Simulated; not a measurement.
Run report: NaMg$_{16}$O$_{16}$, geometry relaxation (part 1 of 4)

NaMg$_{16}$O$_{16}$ (slab, 33 atoms in the cell), computed with DFT PBE+D3(BJ), scalar-relativistic, plane waves, PAW, spin-polarised.

The structure derives from an entry of the Crystallography Open Database. The input holds or restrains some coordinates. Forces given for the steps count only the free coordinates. It belongs to a series of runs on one base structure; here: Na put at a hollow O-O site.

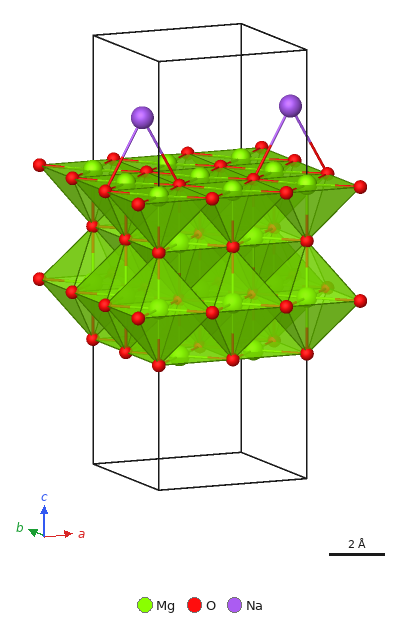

*The starting structure (polyhedral view of the cell of the calculation, with the vacuum cut short, seen slightly off an axis; polyhedra are completed across the faces of the cell). An atom can appear more than once, as a periodic image.*

Input file:
```yaml
crystal:
  lattice:
    - [5.9506164682, 0.0, 0.0]
    - [0.0, 5.9506164682, 0.0]
    - [0.0, 0.0, 25.3115818854]
  atoms:
    - { symbol: Mg, position: [0.25, 0.25, 0.3358146496] }
    - { symbol: Mg, position: [0.25, 0.75, 0.3358146496] }
    - { symbol: Mg, position: [0.75, 0.25, 0.3358146496] }
    - { symbol: Mg, position: [0.75, 0.75, 0.3358146496] }
    - { symbol: O, position: [0.5, 0.5, 0.3358146496] }
    - { symbol: O, position: [0.5, 0.0, 0.3358146496] }
    - { symbol: O, position: [0.0, 0.5, 0.3358146496] }
    - { symbol: O, position: [0.0, 0.0, 0.3358146496] }
    - { symbol: Mg, position: [0.5, 0.5, 0.418933146] }
    - { symbol: Mg, position: [0.5, 0.0, 0.418933146] }
    - { symbol: Mg, position: [0.0, 0.5, 0.418933146] }
    - { symbol: Mg, position: [0.0, 0.0, 0.418933146] }
    - { symbol: O, position: [0.75, 0.75, 0.418933146] }
    - { symbol: O, position: [0.75, 0.25, 0.418933146] }
    - { symbol: O, position: [0.25, 0.75, 0.418933146] }
    - { symbol: O, position: [0.25, 0.25, 0.418933146] }
    - { symbol: Mg, position: [0.75, 0.75, 0.5024027814] }
    - { symbol: Mg, position: [0.75, 0.25, 0.5024027814] }
    - { symbol: Mg, position: [0.25, 0.75, 0.5024027814] }
    - { symbol: Mg, position: [0.25, 0.25, 0.5024027814] }
    - { symbol: O, position: [0.0, 0.0, 0.5021720309] }
    - { symbol: O, position: [0.0, 0.5, 0.5021720309] }
    - { symbol: O, position: [0.5, 0.0, 0.5021720309] }
    - { symbol: O, position: [0.5, 0.5, 0.5021720309] }
    - { symbol: Mg, position: [0.0, 0.0, 0.584991035] }
    - { symbol: Mg, position: [0.0, 0.5, 0.584991035] }
    - { symbol: Mg, position: [0.5, 0.0, 0.584991035] }
    - { symbol: Mg, position: [0.5, 0.5, 0.584991035] }
    - { symbol: O, position: [0.25, 0.25, 0.5869795575] }
    - { symbol: O, position: [0.25, 0.75, 0.5869795575] }
    - { symbol: O, position: [0.75, 0.25, 0.5869795575] }
    - { symbol: O, position: [0.75, 0.75, 0.5869795575] }
    - { symbol: Na, position: [0.0, 0.25, 0.6912796369], spin: 1.0 }
basis:
  ecutwfc: 420
kpoints:
  mp_grid: { grid: [5, 5, 1] }
hamiltonian:
  xc: pbe
  dispersion: d3bj
scf:
  occupations: { method: gaussian, width: 0.05 }
output:
  forces: true
  eigenvalues: true
  populations: true
magnetization:
  spin_polarized: true
relax:
  adjacent_minimum: "off"
  f_tol: 0.03
  max_steps: 70
  constraints: [{ sites: [0, 1, 2, 3, 4, 5, 6, 7, 8, 9, 10, 11, 12, 13, 14, 15] }]
efield:
  axis: 3
  dipole_correction: true
  ramp_width: 0.04
```

Hardware: 4 threads of Intel Xeon @ 2.50GHz (Skylake/Cascade Lake), 189 GiB of memory available, shared host.

Launched with:
```bash
dft run input.yaml --threads 4 --pin off --max-ram 10240MiB --backend cpu --events-out ev --progress --plain --runs-dir out
```

What the program printed:
```
Engine: dft, x86_64-unknown-linux-gnu
Pseudopotentials: kind: paw
Pseudopotential: Mg, paw, valence charge 10, recommended cutoff 420 eV (normal), Mg.paw
Pseudopotential: O, paw, valence charge 6, recommended cutoff 420 eV (normal), O.paw
Pseudopotential: Na, paw, valence charge 9, recommended cutoff 420 eV (normal), Na.paw
Functional definition: PBE
  parameter kappa = 0.804
  parameter beta = 0.06672455060314922
  exchange = pbe_x(kappa = kappa, mu = beta*pi^2/3)
  correlation = pbe_c(beta = beta)
Crystal: 33 atoms, lattice volume = 896.279 Å³
Basis set: ecut = 420 eV, 17437 PW (Γ), exchange–correlation on 80×80×360 points (8 copies of the dense FFT grid, shifted against one another)
Bands: 166, of which v1, the nominal top of the filled ones, is band 133 counted from 1 (132 counted from 0)
Symmetry: 4 space group operations
k-points: 9 of 25
Non-local potential: Mg, projectors of the file, l = 0: 3, l = 1: 2, l = 2: 1
Non-local potential: O, projectors of the file, l = 0: 2, l = 1: 2, l = 2: 1
Non-local potential: Na, projectors of the file, l = 0: 3, l = 1: 2, l = 2: 1
PAW form: soft (Blöchl's): semilocal exchange-correlation on the pseudo side does not see the compensation charge
PAW one-centre angular grid: Mg, 110 points (default); XC on 64 Gauss nodes
PAW one-centre angular grid: O, 110 points (default); XC on 64 Gauss nodes
PAW one-centre angular grid: Na, 110 points (default); XC on 64 Gauss nodes
Initial density: superposition of atomic densities (neutral atoms: chi_scale 0, normalization atom)
Starting moments: Σ|m| = 1 μB on 1 of 33 sites
Initial wavefunctions: pseudopotential atomic-orbital guess
Functional: x = pbe(κ = 0.804, μ = 0.2195149727645171), c = pbe(β = 0.06672455060314922)
SCF iter   1: F=—  HF=-41426.603736 eV  |F-HF|=—  |Δ(HF+E_count)|=         —  Δρ=5.19e-2 (↑5.19e-2 ↓5.15e-2)  dr2=1.11e2  dr2_m=1.69e0  M=0.055 μB ∫|m|=0.099 μB  β_m=0.30  ethr=3.10e-3  p=0.000 e·Å  D=1.74e-6 V/Å  ΔV_dip=-0.00 eV  dr2_dipole=1.79e0  V_vac-E_F(+/−)=5.15/5.15 eV  ⟨swp⟩=7.8  Hψ=13999  notcnv=0  defer=281
efield: sawtooth ramp at fractional position 0.9935 (placed from the atoms, in the widest stretch of the axis that holds none; the zero of the levels goes with the place), width 0.0400; the density the first Hamiltonian is built on has a dipole p = 0.000 e·Å; the dipole correction subtracts the counter field D = 1.74e-6 V/Å, which shifts the + side's vacuum level by -0.00 eV against the − side's; the planar-averaged density in the ramp window peaks in size at 8.3e-6 e/Å³
preconditioner: auto → LDOS  [metal: Δε(μ)=0.021 eV  Ē_g=12.973 eV  σ=0.050 eV  W_gap=0.24  n_scr=148 (ndim 8)  ℏωp=12.2 eV  f_vac=0.572  D(μ)=4.75/eV (n_scr^D=6)]
spin=Collinear: LDOS preconditioning applied to the charge; magnetization (m = ρ↑ − ρ↓) channel mixes plain (no charge-response kernel on spin).
SCF iter   2: F=—  HF=-41405.656993 eV  |F-HF|=—  |Δ(HF+E_count)|=    2.09e1  Δρ=2.84e-2 (↑2.84e-2 ↓2.81e-2)  dr2=4.16e1  dr2_m=8.52e-1  M=0.082 μB ∫|m|=0.110 μB  β_m=0.30  ethr=3.10e-3  p=0.012 e·Å  D=2.35e-3 V/Å  ΔV_dip=-0.06 eV  dr2_dipole=1.38e0  V_vac-E_F(+/−)=4.09/4.15 eV  ⟨swp⟩=3.0  Hψ=5067  notcnv=0  defer=494  κ⁻¹=1.0e0(r=1)
SCF iter   3: F=—  HF=-41396.173981 eV  |F-HF|=—  |Δ(HF+E_count)|=    9.48e0  Δρ=1.12e-2 (↑1.12e-2 ↓1.10e-2)  dr2=5.72e0  dr2_m=4.31e-1  M=0.091 μB ∫|m|=0.109 μB  β_m=0.30  ethr=3.10e-3  p=0.038 e·Å  D=7.71e-3 V/Å  ΔV_dip=-0.20 eV  dr2_dipole=2.15e-1  V_vac-E_F(+/−)=2.77/2.96 eV  ⟨swp⟩=3.9  Hψ=5727  notcnv=0  defer=501  κ⁻¹=1.3e-2(r=2)
SCF iter   4: F=—  HF=-41395.266307 eV  |F-HF|=—  |Δ(HF+E_count)|=   9.08e-1  Δρ=6.06e-3 (↑6.06e-3 ↓5.75e-3)  dr2=1.31e0  dr2_m=2.19e-1  M=0.102 μB ∫|m|=0.111 μB  β_m=0.30  ethr=2.16e-3  p=-0.040 e·Å  D=-8.05e-3 V/Å  ΔV_dip=0.20 eV  dr2_dipole=2.01e-1  V_vac-E_F(+/−)=2.48/2.28 eV  ⟨swp⟩=3.2  Hψ=5456  notcnv=0  defer=498  κ⁻¹=5.9e-3(r=3)
SCF iter   5: F=—  HF=-41395.149880 eV  |F-HF|=—  |Δ(HF+E_count)|=   1.16e-1  Δρ=4.58e-3 (↑4.58e-3 ↓4.38e-3)  dr2=5.78e-1  dr2_m=1.11e-1  M=0.094 μB ∫|m|=0.099 μB  β_m=0.30  ethr=4.95e-4  p=-0.041 e·Å  D=-8.36e-3 V/Å  ΔV_dip=0.21 eV  dr2_dipole=9.18e-2  V_vac-E_F(+/−)=2.36/2.15 eV  ⟨swp⟩=2.8  Hψ=3569  notcnv=0  defer=494  κ⁻¹=8.8e-4(r=4)
SCF iter   6: F=—  HF=-41395.105285 eV  |F-HF|=—  |Δ(HF+E_count)|=   4.46e-2  Δρ=3.12e-3 (↑3.12e-3 ↓3.07e-3)  dr2=1.03e-1  dr2_m=5.71e-2  M=0.061 μB ∫|m|=0.066 μB  β_m=0.40  ethr=2.18e-4  p=-0.041 e·Å  D=-8.23e-3 V/Å  ΔV_dip=0.21 eV  dr2_dipole=3.29e-4  V_vac-E_F(+/−)=2.32/2.11 eV  ⟨swp⟩=3.4  Hψ=3464  notcnv=0  defer=494
Mixer restart at iter 6: flushing history
spin-set hold released at iteration 6 (site moments contracting): the magnetisation degrees of freedom join the quasi-Newton model from the next iteration; the mixer history was flushed
SCF iter   7: F=—  HF=-41395.116134 eV  |F-HF|=—  |Δ(HF+E_count)|=   1.08e-2  Δρ=2.00e-3 (↑2.00e-3 ↓1.96e-3)  dr2=5.67e-2  dr2_m=2.15e-2  M=0.054 μB ∫|m|=0.057 μB  β_m=0.61  ethr=3.89e-5  p=-0.066 e·Å  D=-1.33e-2 V/Å  ΔV_dip=0.34 eV  dr2_dipole=4.35e-4  V_vac-E_F(+/−)=2.37/2.04 eV  ⟨swp⟩=2.5  Hψ=3473  notcnv=0  defer=489
density mixer auto → msr1: gapped (density of states about μ 0.17 of a free-electron gas's, 148 screened modes)
SCF iter   8: F=—  HF=-41395.133404 eV  |F-HF|=—  |Δ(HF+E_count)|=   1.73e-2  Δρ=4.37e-4 (↑4.31e-4 ↓4.37e-4)  dr2=1.02e-2  dr2_m=2.10e-4  M=0.034 μB ∫|m|=0.035 μB  β_m=0.62  ethr=2.14e-5  p=-0.134 e·Å  D=-2.70e-2 V/Å  ΔV_dip=0.68 eV  dr2_dipole=7.72e-4  V_vac-E_F(+/−)=2.55/1.87 eV  ⟨swp⟩=2.9  Hψ=4543  notcnv=0  defer=491
SCF iter   9: F=—  HF=-41395.133382 eV  |F-HF|=—  |Δ(HF+E_count)|=   2.16e-5  Δρ=2.70e-4 (↑2.68e-4 ↓2.70e-4)  dr2=4.72e-3  dr2_m=1.22e-4  M=0.029 μB ∫|m|=0.030 μB  β_m=0.68  ethr=3.84e-6  p=-0.152 e·Å  D=-3.06e-2 V/Å  ΔV_dip=0.77 eV  dr2_dipole=4.01e-4  V_vac-E_F(+/−)=2.61/1.83 eV  ⟨swp⟩=2.0  Hψ=4072  notcnv=0  defer=491
SCF iter  10: F=—  HF=-41395.133966 eV  |F-HF|=—  |Δ(HF+E_count)|=   5.84e-4  Δρ=1.19e-4 (↑1.19e-4 ↓1.09e-4)  dr2=1.76e-3  dr2_m=2.85e-5  M=0.023 μB ∫|m|=0.023 μB  β_m=0.66  ethr=1.78e-6  p=-0.168 e·Å  D=-3.39e-2 V/Å  ΔV_dip=0.86 eV  dr2_dipole=1.78e-4  V_vac-E_F(+/−)=2.68/1.82 eV  ⟨swp⟩=2.7  Hψ=3598  notcnv=0  defer=491
SCF iter  11: F=—  HF=-41395.134154 eV  |F-HF|=—  |Δ(HF+E_count)|=   1.88e-4  Δρ=7.61e-5 (↑7.61e-5 ↓7.26e-5)  dr2=4.50e-4  dr2_m=9.32e-7  M=0.016 μB ∫|m|=0.016 μB  β_m=0.62  ethr=6.64e-7  p=-0.182 e·Å  D=-3.67e-2 V/Å  ΔV_dip=0.93 eV  dr2_dipole=6.35e-5  V_vac-E_F(+/−)=2.75/1.82 eV  ⟨swp⟩=2.7  Hψ=3685  notcnv=0  defer=491
SCF iter  12: F=—  HF=-41395.134161 eV  |F-HF|=—  |Δ(HF+E_count)|=   6.75e-6  Δρ=4.81e-5 (↑4.81e-5 ↓4.80e-5)  dr2=9.21e-5  dr2_m=4.88e-7  M=0.011 μB ∫|m|=0.012 μB  β_m=0.54  ethr=1.70e-7  p=-0.190 e·Å  D=-3.85e-2 V/Å  ΔV_dip=0.97 eV  dr2_dipole=1.18e-5  V_vac-E_F(+/−)=2.78/1.81 eV  ⟨swp⟩=2.8  Hψ=4089  notcnv=0  defer=491
iter 13 did not close the SCF: its close was put off for a magnetic moment that had not settled (scf_convergence_deferred on its scf_iter line)
SCF iter  13: F=-41395.134157 eV  HF=-41395.134158 eV  |F-HF|=6.24e-7  |Δ(HF+E_count)|=   3.04e-6  Δρ=1.75e-5 (↑1.75e-5 ↓1.75e-5)  dr2=1.29e-5  dr2_m=2.86e-7  M=0.009 μB ∫|m|=0.010 μB  β_m=0.54  ethr=8.49e-9  p=-0.193 e·Å  D=-3.89e-2 V/Å  ΔV_dip=0.99 eV  dr2_dipole=3.98e-6  V_vac-E_F(+/−)=2.79/1.81 eV  ⟨swp⟩=23.4  Hψ=21910  notcnv=0
iter 14 did not close the SCF: its close was put off for a magnetic moment that had not settled (scf_convergence_deferred on its scf_iter line)
SCF iter  14: F=-41395.134168 eV  HF=-41395.134166 eV  |F-HF|=1.77e-6  |Δ(HF+E_count)|=   8.52e-6  Δρ=7.57e-6 (↑7.57e-6 ↓7.04e-6)  dr2=2.13e-6  dr2_m=1.60e-7  M=0.007 μB ∫|m|=0.008 μB  β_m=0.58  ethr=4.86e-9  p=-0.194 e·Å  D=-3.91e-2 V/Å  ΔV_dip=0.99 eV  dr2_dipole=9.25e-7  V_vac-E_F(+/−)=2.80/1.80 eV  ⟨swp⟩=8.6  Hψ=11494  notcnv=0
iter 15 did not close the SCF: its close was put off for a magnetic moment that had not settled (scf_convergence_deferred on its scf_iter line)
SCF iter  15: F=-41395.134171 eV  HF=-41395.134170 eV  |F-HF|=8.68e-7  |Δ(HF+E_count)|=   3.90e-6  Δρ=5.43e-6 (↑4.77e-6 ↓5.43e-6)  dr2=6.41e-7  dr2_m=9.98e-8  M=0.006 μB ∫|m|=0.006 μB  β_m=0.59  ethr=8.04e-10  p=-0.194 e·Å  D=-3.93e-2 V/Å  ΔV_dip=0.99 eV  dr2_dipole=1.46e-7  V_vac-E_F(+/−)=2.80/1.80 eV  ⟨swp⟩=7.8  Hψ=10102  notcnv=0
SCF iter  16: F=-41395.134172 eV  HF=-41395.134172 eV  |F-HF|=5.41e-7  |Δ(HF+E_count)|=   1.85e-6  Δρ=3.03e-6 (↑2.84e-6 ↓3.03e-6)  dr2=6.70e-8  dr2_m=5.72e-8  M=0.005 μB ∫|m|=0.005 μB  ethr=2.42e-10  p=-0.195 e·Å  D=-3.93e-2 V/Å  ΔV_dip=1.00 eV  dr2_dipole=6.81e-9  V_vac-E_F(+/−)=2.80/1.80 eV  ⟨swp⟩=6.9  Hψ=9887  notcnv=0
WARN: the starting moments were not kept: the SCF closed with an absolute magnetisation of 4.7e-3 μB, where they sum to 1 μB in size (1 site). That is at most 0.1 of that sum. Measured as dr2_m measures the in/out step, that magnetisation stands 5.5e-7 eV from none, at or under the dr2_threshold of 2.3e-5 eV: it is no larger than a step whose dr2_m would equal this threshold. The system may hold no moment; this SCF shows only that its start led to no more than that. To try another start: raise the starting moments (crystal.atoms[].spin, magnetization.per_species, magnetization.initial_magnetization, or on a non-collinear deck that types none of these the spinor_matrix: blocks that start its atoms; where the total moment is fixed, keep their sum and leave initial_magnetization as it is; typed ones take the place of any that the run laid by itself, positive ones on a crystal's lanthanoids without a Hubbard term where scf.initial_density.shell_occupations: [] is typed) or, if the notice of its spin-set hold's release reads "site moments contracting" or "site moments show no strong build", lengthen the hold (scf.mixing.spin_hold: { on: { confirm: 4 } }). Each may lead to a state that holds a moment. A second SCF, from the converged charge density, with the starting moments and any scf.initial_density.shell_occupations laid on it anew, would have followed, and was not run: the deck does not ask for one (magnetization.retry_lost_moments is false, the default). To let it run, set magnetization.retry_lost_moments: true and run the deck again, where that key's refused combinations let it; where memory then withholds it, that run's warning says so.
SCF 1 converged in 16 iterations: F = -41395.134172 eV  dr2 = 6.70e-8
  greatest PAW one-centre occupation: 1.000 electrons in one spin orbital (limit 2), on the Mg atom at site 9 (counted from 0), in its partial waves of l = 0
relax step   1: F+E_penalty+E_count = -41395.13417234 eV  Δ(F+E_penalty+E_count) = +0.000e0 eV  max|allowed force component| = 4.474e-1 eV/Å  Δτ_max = 0.0000 Å  (16 SCF iters, dr2 threshold 2.25e-5 eV, accepted)
Initial density: handed on by an earlier stage of this run
Starting moments: Σ|m| = 1 μB on 1 of 33 sites; this step starts from the density that it was given
Initial wavefunctions: those handed on with the density
iter 1 solved again at ethr=2.65e-6 eV; its pass at ethr=3.10e-3 eV (dr2=7.03e-3 eV) is discarded
```

Cost: the PBE+D3(BJ) relaxation behind this (33 atoms in its input) took 10 min of wall time on 4 threads of Intel Xeon at 2.5 GHz (Skylake/Cascade Lake). The machine was shared, and the program was a development build.
